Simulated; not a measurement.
# C: a line through an energy map

How does the energy of C (P-3m1, No. 164; 4 atoms in the cell) vary with normal strain along x, at amplitude of mode 4 (28 cm⁻¹) = −0.423 Å?

Program: an electronic-structure code. Level of theory: DFT LDA, scalar-relativistic, plane waves, PAW. These are calculated values, not measurements.

## (1) The structure to begin with

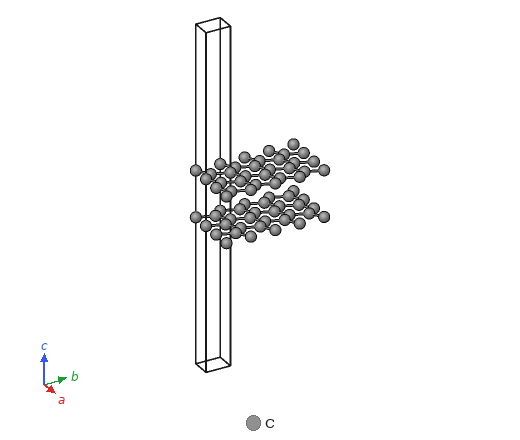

The starting structure, seen slightly off an axis (carbon grey). 3×4×1 cells are drawn. Atoms on the faces are drawn again on the opposite ones.

As a file:

```cif
data_structure
_symmetry_space_group_name_H-M 'P 1'
_symmetry_Int_Tables_number 1
_cell_length_a 2.4446
_cell_length_b 2.4446
_cell_length_c 24.1078
_cell_angle_alpha 90.000
_cell_angle_beta 90.000
_cell_angle_gamma 120.000
_cell_volume 124.77
loop_
_atom_site_label
_atom_site_type_symbol
_atom_site_fract_x
_atom_site_fract_y
_atom_site_fract_z
_atom_site_occupancy
C1 C 0.00000 0.00000 0.56878 1
C2 C 0.00000 0.00000 0.43122 1
C3 C 0.33333 0.66667 0.43120 1
C4 C 0.66667 0.33333 0.56880 1
```

It goes back to an entry of the Materials Project, which need not be the stable form.

It is the result of an earlier relaxation at this level (volume 31.19 Å³/atom; gap on the mesh: none (metal)).

## (2) The scan

The energy is mapped over a normal mode and a strain (zone-centre modes of the cell shown) (x along [1 0 0], y along [1 2 0], z along [0 0 1] of the conventional cell).

First coordinate, amplitude of mode 4 (28 cm⁻¹), largest displacement in the unstrained cell: 7 values from −0.423 Å. Second coordinate, normal strain along x: 7 values from −7.00 %.

Nothing else is relaxed (the pattern is fixed in fractional coordinates). Energies count from the relaxed high-symmetry cell. Points are written as (first, second).

The modes come from a phonon run on the reference cell, made beforehand.

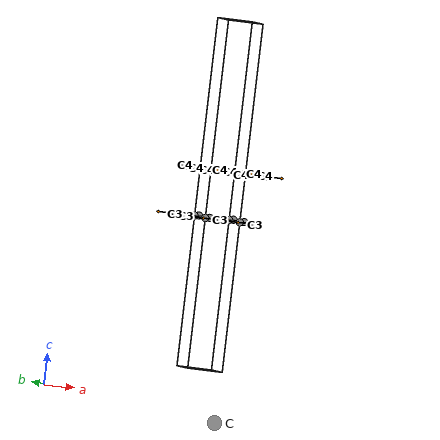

The reference structure; orange arrows give the pattern of the mode.

Displacement patterns for an amplitude of 1 (Å):

```tsv
atom	x1	y1	z1
C1	1.000	0.000	0.000
C2	-1.000	0.000	0.000
C3	-1.000	0.000	0.000
C4	1.000	0.000	0.000
```

## (3) The run at (−0.423 Å, −7.00 %)

Contents of input.yaml:

```yaml
crystal:
  lattice:
    - [2.2734803463, 0.0, 0.0]
    - [-1.1367401731, 2.117087887, 0.0]
    - [0.0, 0.0, 24.107837987]
  atoms:
    - { symbol: C, position: [-0.1730266289, 0.0, 0.568775144] }
    - { symbol: C, position: [0.1730266289, 0.0, 0.431224856] }
    - { symbol: C, position: [0.506367598, 0.6666666667, 0.43120022] }
    - { symbol: C, position: [0.493632402, 0.3333333333, 0.56879978] }
basis:
  ecutwfc: 520.0
kpoints:
  mp_grid: { grid: [18, 18, 2] }
hamiltonian:
  xc: lda
  pseudopotentials: { kind: paw, paw: { folder: soft_1 } }
scf:
  occupations: { method: gaussian, width: 0.15 }
output:
  forces: true
  stress: true
  eigenvalues: true
```

The run is started by

```
dft run input.yaml --threads 2 --pin off --max-ram 4096MiB --backend cpu --events-out ev --progress --plain --runs-dir out
```

The program printed (excerpt; [...] marks lines left out):

```text
Warning: <dir> the record states the generating functional pbe (its physics header spells it `PBE`), which answers neither for hamiltonian.xc's functional nor for the lda family's — results may be inconsistent (PPs are generated against a specific XC)
Warning: RAYON_NUM_THREADS=2 ignored (pool sized by the plan → 2); use --threads N
[...]
Pseudopotentials: kind: paw
Pseudopotential: C, paw, valence charge 4, recommended cutoff 420 eV (normal), <dir>
Functional definition: SPW92
[...]
Crystal: 4 atoms, lattice volume = 116.035 Å³
Basis set: ecut = 520 eV, 3179 PW (Γ)
Bands: 12, of which v1, the nominal top of the filled ones, is band 8 counted from 1 (7 counted from 0)
Symmetry: 2 space group operations
Space group: P-1 (ITA 2), of the structure as read, at distance tolerance 4.9e-5 Å
k-points: 328 of 648
[...]
SCF iter   1: F=—  HF=-974.867239 eV  |F-HF|=—  |Δ(HF+E_count)|=         —  Δρ=8.55e-2  dr2=7.62e0  ethr=3.10e-3  ⟨swp⟩=7.6  Hψ=30110  notcnv=0
[...]
SCF iter   8: F=-971.216103 eV  HF=-971.216103 eV  |F-HF|=3.23e-8  |Δ(HF+E_count)|=   1.93e-8  Δρ=6.63e-6  dr2=4.14e-8  ethr=6.25e-10  ⟨swp⟩=4.7  Hψ=13566  notcnv=0
[...]
SCF converged after 8 iterations
Free energy (F): -971.216103 eV
[...]
E sigma→0 (E₀):  -971.216070 eV
Entropy (-TS):   -0.000066 eV (-0.016 meV/atom)
Fermi energy:    -0.777196 eV
[...]
--- Forces (eV/Å), atoms counted from 1 ---
  atom   1  C      0.01363656    -1.52306230     0.02244660
  atom   2  C     -0.01363656     1.52306230    -0.02244660
  atom   3  C      0.00133677    -1.54918137    -0.00213516
  atom   4  C     -0.00133677     1.54918137     0.00213516
[...]
--- Stress (GPa, compression-positive) ---
       27.084111       0.004305       0.056265
        0.004305       4.625319       0.122525
        0.056265       0.122525       0.111505
  P = ⅓ Tr σ = 10.6070 GPa (106.070 kbar)
--- Band table (eV; the first three rows and the last of 328) ---
  k-point 0: bands = ["-21.3203", "-21.1551", "-9.9452", "-8.9159", "-4.0548", "-4.0523", "-3.4803", "-3.4761", "2.2480", "2.7786", "3.3662", "4.0182"]
[...]
```

Run time: 39 s. Hardware: 2 threads of Arm Neoverse N1, shared host; peak memory 0.75 GiB.

On the map this point reads 0.69 eV.

## (4) The run at (−0.423 Å, −4.67 %)

Edit input.yaml of step 3 so:

```diff
@@ -2,4 +2,4 @@
   lattice:
-    - [2.2734803463, 0.0, 0.0]
-    - [-1.1367401731, 2.117087887, 0.0]
+    - [2.3304395851, 0.0, 0.0]
+    - [-1.1652197925, 2.117087887, 0.0]
     - [0.0, 0.0, 24.107837987]
```

The run is started by

```
dft run input.yaml --threads 2 --pin off --max-ram 4096MiB --backend cpu --events-out ev --progress --plain --runs-dir out
```

The program printed (excerpt; [...] marks lines left out):

```text
Warning: <dir> the record states the generating functional pbe (its physics header spells it `PBE`), which answers neither for hamiltonian.xc's functional nor for the lda family's — results may be inconsistent (PPs are generated against a specific XC)
Warning: RAYON_NUM_THREADS=2 ignored (pool sized by the plan → 2); use --threads N
[...]
[... 3 set-up lines as earlier in the session ...]
[...]
Crystal: 4 atoms, lattice volume = 118.942 Å³
Basis set: ecut = 520 eV, 3271 PW (Γ)
Bands: 12, of which v1, the nominal top of the filled ones, is band 8 counted from 1 (7 counted from 0)
[... 2 set-up lines as earlier in the session ...]
k-points: 328 of 648
[...]
SCF iter   1: F=—  HF=-974.874110 eV  |F-HF|=—  |Δ(HF+E_count)|=         —  Δρ=8.02e-2  dr2=6.86e0  ethr=3.10e-3  ⟨swp⟩=7.4  Hψ=29663  notcnv=0
[...]
SCF iter   7: F=-971.611628 eV  HF=-971.611628 eV  |F-HF|=1.18e-8  |Δ(HF+E_count)|=   1.36e-7  Δρ=5.15e-6  dr2=1.98e-8  ethr=6.25e-10  ⟨swp⟩=11.3  Hψ=31681  notcnv=0
[...]
SCF converged after 7 iterations
Free energy (F): -971.611628 eV
[...]
E sigma→0 (E₀):  -971.611542 eV
Entropy (-TS):   -0.000171 eV (-0.043 meV/atom)
Fermi energy:    -1.045342 eV
[...]
--- Forces (eV/Å), atoms counted from 1 ---
  atom   1  C      0.01496507    -0.85825801     0.02431248
  atom   2  C     -0.01496507     0.85825801    -0.02431248
  atom   3  C      0.00255850    -0.88497199    -0.00291150
  atom   4  C     -0.00255850     0.88497199     0.00291150
[...]
--- Stress (GPa, compression-positive) ---
       16.753368       0.002102       0.055367
        0.002102       2.812860       0.120546
        0.055367       0.120545       0.120400
  P = ⅓ Tr σ = 6.5622 GPa (65.622 kbar)
--- Band table (eV; the first three rows and the last of 328) ---
  k-point 0: bands = ["-21.1786", "-21.0103", "-9.8460", "-8.8016", "-4.1291", "-4.1250", "-3.8093", "-3.8046", "2.2084", "2.7327", "3.3201", "3.9731"]
[...]
```

Wall time 36 s (2 threads of Arm Neoverse N1, shared host); peak memory 0.76 GiB.

Energy on the map's scale: 0.30 eV.

## (5) Grid point (−0.423 Å, −2.33 %)

Edit input.yaml of step 4 so:

```diff
@@ -2,4 +2,4 @@
   lattice:
-    - [2.3304395851, 0.0, 0.0]
-    - [-1.1652197925, 2.117087887, 0.0]
+    - [2.3876432841, 0.0, 0.0]
+    - [-1.193821642, 2.117087887, 0.0]
     - [0.0, 0.0, 24.107837987]
```

The run is started by

```
dft run input.yaml --threads 2 --pin off --max-ram 4096MiB --backend cpu --events-out ev --progress --plain --runs-dir out
```

The program printed (excerpt; [...] marks lines left out):

```text
[...]
SCF converged after 8 iterations
Free energy (F): -971.832996 eV
[...]
E sigma→0 (E₀):  -971.832864 eV
Entropy (-TS):   -0.000264 eV (-0.066 meV/atom)
Fermi energy:    -1.214588 eV
[...]
--- Forces (eV/Å), atoms counted from 1 ---
  atom   1  C      0.01417651    -0.36163039     0.02509972
  atom   2  C     -0.01417651     0.36163039    -0.02509972
  atom   3  C      0.00188891    -0.38664410    -0.00320193
  atom   4  C     -0.00188891     0.38664410     0.00320193
[...]
--- Stress (GPa, compression-positive) ---
        7.755421       0.005963       0.053552
        0.005963       1.255516       0.109512
        0.053552       0.109512       0.121931
  P = ⅓ Tr σ = 3.0443 GPa (30.443 kbar)
--- Band table (eV; the first three rows and the last of 328) ---
  k-point 0: bands = ["-21.0406", "-20.8693", "-9.7515", "-8.6929", "-4.2199", "-4.2151", "-4.0898", "-4.0847", "2.1715", "2.6883", "3.2727", "3.9274"]
[...]
```

It took 42 s on 2 threads of Arm Neoverse N1, shared host; peak memory 0.78 GiB.

Energy on the map's scale: 0.08 eV.

## (6) Point (−0.423 Å, 0.00 %)

Edit input.yaml of step 5 so:

```diff
@@ -2,4 +2,4 @@
   lattice:
-    - [2.3876432841, 0.0, 0.0]
-    - [-1.193821642, 2.117087887, 0.0]
+    - [2.4446025229, 0.0, 0.0]
+    - [-1.2223012614, 2.117087887, 0.0]
     - [0.0, 0.0, 24.107837987]
```

The run is started by

```
dft run input.yaml --threads 2 --pin off --max-ram 4096MiB --backend cpu --events-out ev --progress --plain --runs-dir out
```

The program printed (excerpt; [...] marks lines left out):

```text
Warning: <dir> the record states the generating functional pbe (its physics header spells it `PBE`), which answers neither for hamiltonian.xc's functional nor for the lda family's — results may be inconsistent (PPs are generated against a specific XC)
Warning: RAYON_NUM_THREADS=2 ignored (pool sized by the plan → 2); use --threads N
[...]
[... 3 set-up lines as earlier in the session ...]
[...]
Crystal: 4 atoms, lattice volume = 124.769 Å³
Basis set: ecut = 520 eV, 3395 PW (Γ)
Bands: 12, of which v1, the nominal top of the filled ones, is band 8 counted from 1 (7 counted from 0)
[... 1 set-up line as earlier in the session ...]
Space group: P-1 (ITA 2), of the structure as read, at distance tolerance 5.0e-5 Å
k-points: 328 of 648
[...]
SCF iter   1: F=—  HF=-974.526198 eV  |F-HF|=—  |Δ(HF+E_count)|=         —  Δρ=7.12e-2  dr2=5.61e0  ethr=3.10e-3  ⟨swp⟩=7.0  Hψ=28718  notcnv=0
[...]
SCF iter   7: F=-971.901304 eV  HF=-971.901304 eV  |F-HF|=1.96e-9  |Δ(HF+E_count)|=   1.10e-7  Δρ=3.44e-6  dr2=6.87e-9  ethr=6.25e-10  ⟨swp⟩=10.9  Hψ=30199  notcnv=0
[...]
SCF converged after 7 iterations
Free energy (F): -971.901304 eV
[...]
E sigma→0 (E₀):  -971.901237 eV
Entropy (-TS):   -0.000135 eV (-0.034 meV/atom)
Fermi energy:    -1.329167 eV
[...]
--- Forces (eV/Å), atoms counted from 1 ---
  atom   1  C      0.00759740     0.01077206     0.02664514
  atom   2  C     -0.00759740    -0.01077206    -0.02664514
  atom   3  C     -0.00513459    -0.01353443    -0.00481506
  atom   4  C      0.00513459     0.01353443     0.00481506
[...]
--- Stress (GPa, compression-positive) ---
       -0.047613       0.024375       0.054199
        0.024375      -0.017301       0.103492
        0.054199       0.103492       0.132973
  P = ⅓ Tr σ = 0.0227 GPa (0.227 kbar)
--- Band table (eV; the first three rows and the last of 328) ---
  k-point 0: bands = ["-20.9073", "-20.7331", "-9.6623", "-8.5905", "-4.3270", "-4.3266", "-4.3173", "-4.3168", "2.1371", "2.6456", "3.2260", "3.8816"]
[...]
```

Wall time 33 s (2 threads of Arm Neoverse N1, shared host); peak memory 0.8 GiB.

Energy on the map's scale: 0.009 eV.

## (7) Point (−0.423 Å, 2.33 %)

Edit input.yaml of step 6 so:

```diff
@@ -2,4 +2,4 @@
   lattice:
-    - [2.4446025229, 0.0, 0.0]
-    - [-1.2223012614, 2.117087887, 0.0]
+    - [2.5015617617, 0.0, 0.0]
+    - [-1.2507808808, 2.117087887, 0.0]
     - [0.0, 0.0, 24.107837987]
```

The run is started by

```
dft run input.yaml --threads 2 --pin off --max-ram 4096MiB --backend cpu --events-out ev --progress --plain --runs-dir out
```

The program printed (excerpt; [...] marks lines left out):

```text
Warning: <dir> the record states the generating functional pbe (its physics header spells it `PBE`), which answers neither for hamiltonian.xc's functional nor for the lda family's — results may be inconsistent (PPs are generated against a specific XC)
Warning: RAYON_NUM_THREADS=2 ignored (pool sized by the plan → 2); use --threads N
[...]
[... 3 set-up lines as earlier in the session ...]
[...]
Crystal: 4 atoms, lattice volume = 127.676 Å³
Basis set: ecut = 520 eV, 3459 PW (Γ)
Bands: 12, of which v1, the nominal top of the filled ones, is band 8 counted from 1 (7 counted from 0)
[... 2 set-up lines as earlier in the session ...]
k-points: 328 of 648
[...]
SCF iter   1: F=—  HF=-974.206190 eV  |F-HF|=—  |Δ(HF+E_count)|=         —  Δρ=6.73e-2  dr2=5.10e0  ethr=3.10e-3  ⟨swp⟩=6.9  Hψ=28461  notcnv=0
[...]
SCF iter   8: F=-971.837623 eV  HF=-971.837623 eV  |F-HF|=9.98e-9  |Δ(HF+E_count)|=   1.28e-7  Δρ=3.85e-6  dr2=1.48e-8  ethr=6.25e-10  ⟨swp⟩=3.6  Hψ=17038  notcnv=0
[...]
SCF converged after 8 iterations
Free energy (F): -971.837623 eV
[...]
E sigma→0 (E₀):  -971.837500 eV
Entropy (-TS):   -0.000246 eV (-0.061 meV/atom)
Fermi energy:    -1.421322 eV
[...]
--- Forces (eV/Å), atoms counted from 1 ---
  atom   1  C      0.00169969     0.26950029     0.02920010
  atom   2  C     -0.00169969    -0.26950029    -0.02920010
  atom   3  C     -0.01205885     0.24358387    -0.00748737
  atom   4  C      0.01205885    -0.24358387     0.00748737
[...]
--- Stress (GPa, compression-positive) ---
       -6.798866       0.041271       0.057258
        0.041271      -1.075366       0.107397
        0.057258       0.107397       0.151882
  P = ⅓ Tr σ = -2.5741 GPa (-25.741 kbar)
--- Band table (eV; the first three rows and the last of 328) ---
  k-point 0: bands = ["-20.7781", "-20.6012", "-9.5776", "-8.4934", "-4.5211", "-4.5150", "-4.4397", "-4.4359", "2.1050", "2.6046", "3.1833", "3.8396"]
[...]
```

Run time: 39 s. Hardware: 2 threads of Arm Neoverse N1, shared host; peak memory 0.81 GiB.

Energy on the map's scale: 0.07 eV.

(Part 1 of 2 ends here.)
